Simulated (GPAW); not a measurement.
# X-ray absorption near the K edge of Mg beside the emission into the same level

Mg (space group I4/mmm, No. 139); a = 3.672 Å and c = 3.359 Å. The absorbing Mg atom has 14 Mg at 3.09 to 3.67 Å as nearest neighbours. The Mg K edge was computed with LDA in GPAW, from dipole transitions into the empty bands. The core level stays filled, so the final states are those of the ground state. Each line is drawn as a Gaussian of 0.9 eV full width that widens to 3.5 eV at 25 eV.

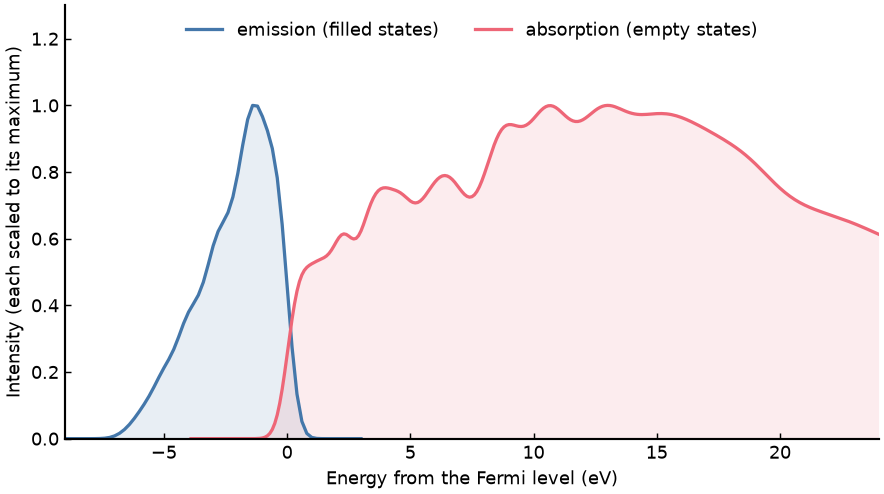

The emission is strongest 1.3 eV below the Fermi level, the absorption 13.0 eV above it. There is no gap on the mesh used, so the filled and empty parts meet. Both parts show p states of the Mg atom: emission the filled ones, absorption the empty ones. Small even ripples can come from the mesh. The missing core hole would change the absorption, in the first few eV most of all. Mg normally takes another structure (P6₃/mmc).

The underlying crystal structure is not the ambient form of Mg, or its cell was measured under non-ambient conditions.

Measured cost of the runs behind these results (GPAW, LDA, Mg, 1 atom, cutoff 430 eV), all on 4 MPI ranks of Arm Neoverse V2, shared host:

| run | k-mesh | spectrum's k-mesh | empty bands | wall time |
| --- | --- | --- | --- | --- |
| SCF | 10×10×10 | – | – | 2.9 s |
| core-level spectrum | 14×14×14 | 12×12×12 | 17 | 13 s |
